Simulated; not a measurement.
# Neighbours in Ba₃PbO, shell by shell

Ba₃PbO, cubic, space group Pm3̄m (No. 221), a = 5.489 Å. The picture shows the structure after relaxing cell and atoms with r²SCAN.

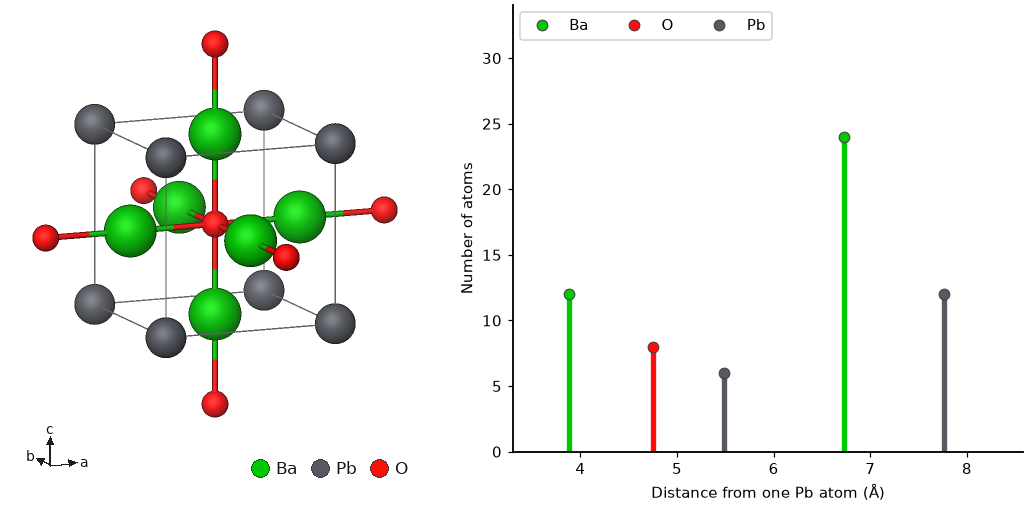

Counting outward from one Pb, the atoms come in shells: 12 Ba at 3.88 Å, 8 O at 4.75 Å, 6 Pb at 5.49 Å and 24 Ba at 6.72 Å. A pair distribution function has its peaks at these distances, each broadened by the atoms' motion. The nearest other Pb atoms lie 5.49 Å away, 1.41 times as far as the first shell.

| distance (Å) | element | atoms |
| --- | --- | --- |
| 3.882 | Ba | 12 |
| 4.754 | O | 8 |
| 5.489 | Pb | 6 |
| 6.723 | Ba | 24 |
| 7.763 | Pb | 12 |

The run says nothing on whether this crystal structure is the stable one.

Cost of the run (cell relaxation, r2SCAN, Ba3PbO, 5 atoms, k-mesh 7×7×7, cutoff 500 eV): 15 s of wall time on 4 threads of Arm Neoverse V2, shared host.
